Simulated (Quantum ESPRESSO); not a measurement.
# Energy of FeSb against its magnetic moment

FeSb, hexagonal, space group P6₃/mmc (No. 194); a = 4.060 Å and c = 5.130 Å. The total spin moment was held at a series of values (the cell holds 4 atoms), computed with LDA in Quantum ESPRESSO (a plane-wave cutoff of 544 eV and 8 × 8 × 8 k-points). The second plot shows the slope dE/dM, which is the magnetic field needed to hold each moment (1 meV/μB is 17.3 T). Energies count from the state without a moment.

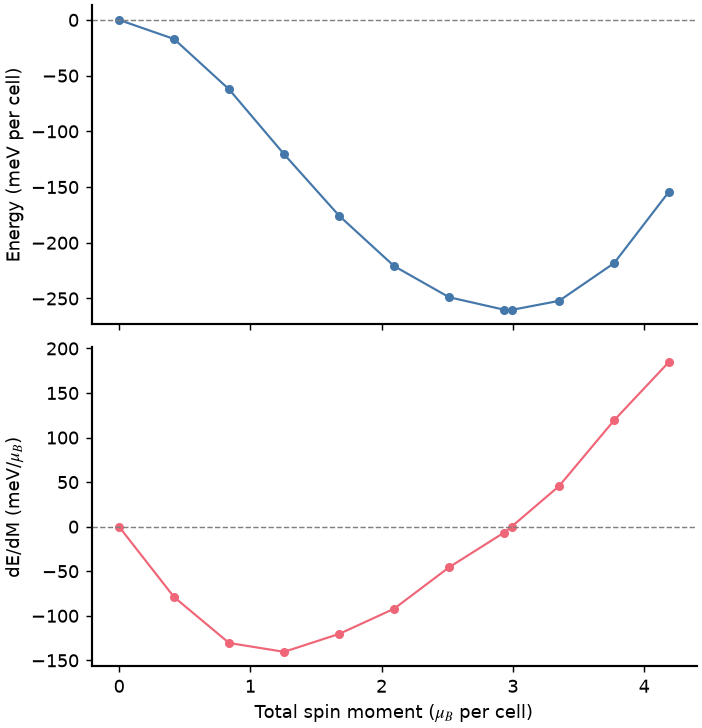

The energy falls as soon as a moment forms, so the state without spin is unstable, as by Stoner's criterion. A run with a free moment settles at 2.99 μB per cell, where the slope vanishes. The lowest point of the curve is 260 meV below the state without spin. Holding 4.19 μB would take about 3200 T. Only uniform moments are compared here, while the real crystal is an antiferromagnet below about 232 K (arXiv:1406.7767).

Measured cost of this study's runs, whether or not they are used above (Quantum ESPRESSO's pw.x, SCF, LDA, spin-polarised, FeSb, 4 atoms, k-mesh 8×8×8, cutoff 544.2 eV): 12 runs, 47 to 54 s each, on 4 MPI ranks of Arm Neoverse V1, shared host.

[This study's Quantum ESPRESSO runs used version 7.5.]
